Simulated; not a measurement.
# Sb on the Li site in LiTaF₆: how the atoms around it move

Sb on the Li site in LiTaF₆, a crystal with space group R3̄: charge state +1, in a supercell of 64 atoms whose total spin moment was set to 1 μB. The atoms were relaxed with LDA.

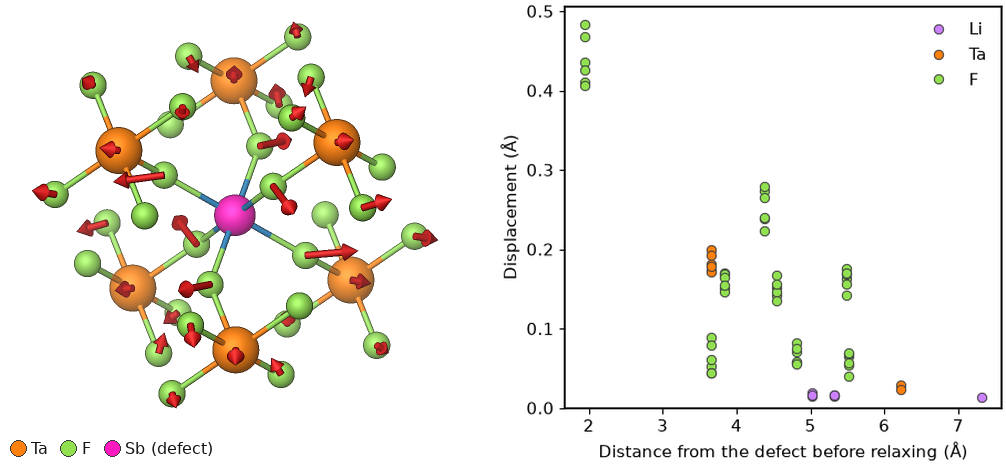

Left: the surroundings of the defect before relaxing, with arrows 3 times as long as the displacements. Right: how far each other atom moves.

The nearest neighbours of the Sb atom are six F. Their distance from it grows from 1.95 to 2.26 Å on average. The largest displacement of another atom is 0.48 Å; beyond 5.0 Å, half the shortest distance between a defect and its periodic image, no atom moves by more than 0.18 Å.

Cost of the run (relaxation of atoms, LDA, spin-polarised, Li7Ta8SbF48, 64 atoms, charge +1, k-mesh 1×1×1, cutoff 420 eV): 2.2 min of wall time on 4 threads of Intel Xeon Platinum 8488C (Sapphire Rapids), shared host.
